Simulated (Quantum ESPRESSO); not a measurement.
# Bands of MgH₂ along high-symmetry lines

MgH₂, tetragonal, space group P4₂/mnm (No. 136); a = 4.517 Å and c = 3.020 Å. The plot shows bands computed with PBE in Quantum ESPRESSO (a plane-wave cutoff of 1034 eV). Dots are the computed points. Zero is the top of the valence band.

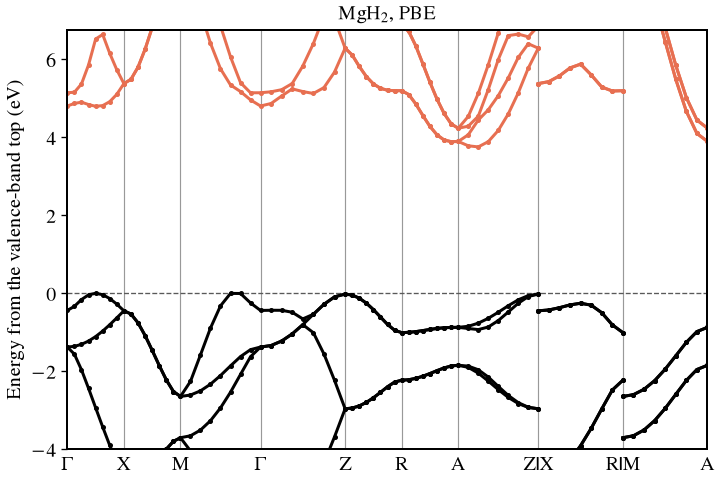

## Exercises

1. Where on the path is the highest filled state?
2. Where is the bottom of the conduction band?
3. Is the gap on this path direct, and how large is it?

## Answers

1. Between X and Γ (about 50 % of the way from X). Another maximum, between Γ and M (about 38 % of the way from Γ), lies only 3 meV lower.
2. Between A and Z (about 25 % of the way from A).
3. Indirect, 3.76 eV; the smallest vertical gap is 4.52 eV.

Gaps from PBE tend to fall short of measured ones, often by a third or more.

Wall times in the study that this comes from, which may hold more runs than are used here (Quantum ESPRESSO's pw.x, PBE, MgH2, 6 atoms, cutoff 76 Ry), all on 8 MPI ranks of AMD EPYC 7R43 (Zen 3), shared host:

| run | k-mesh | wall time |
| --- | --- | --- |
| SCF | 4×4×6 | 5.7 s |
| bands at fixed density | – | 4.4 s |

Each time is that of one step. Some steps read the files of earlier runs, which need not all be listed here.

[This study's Quantum ESPRESSO runs used version 7.5.]
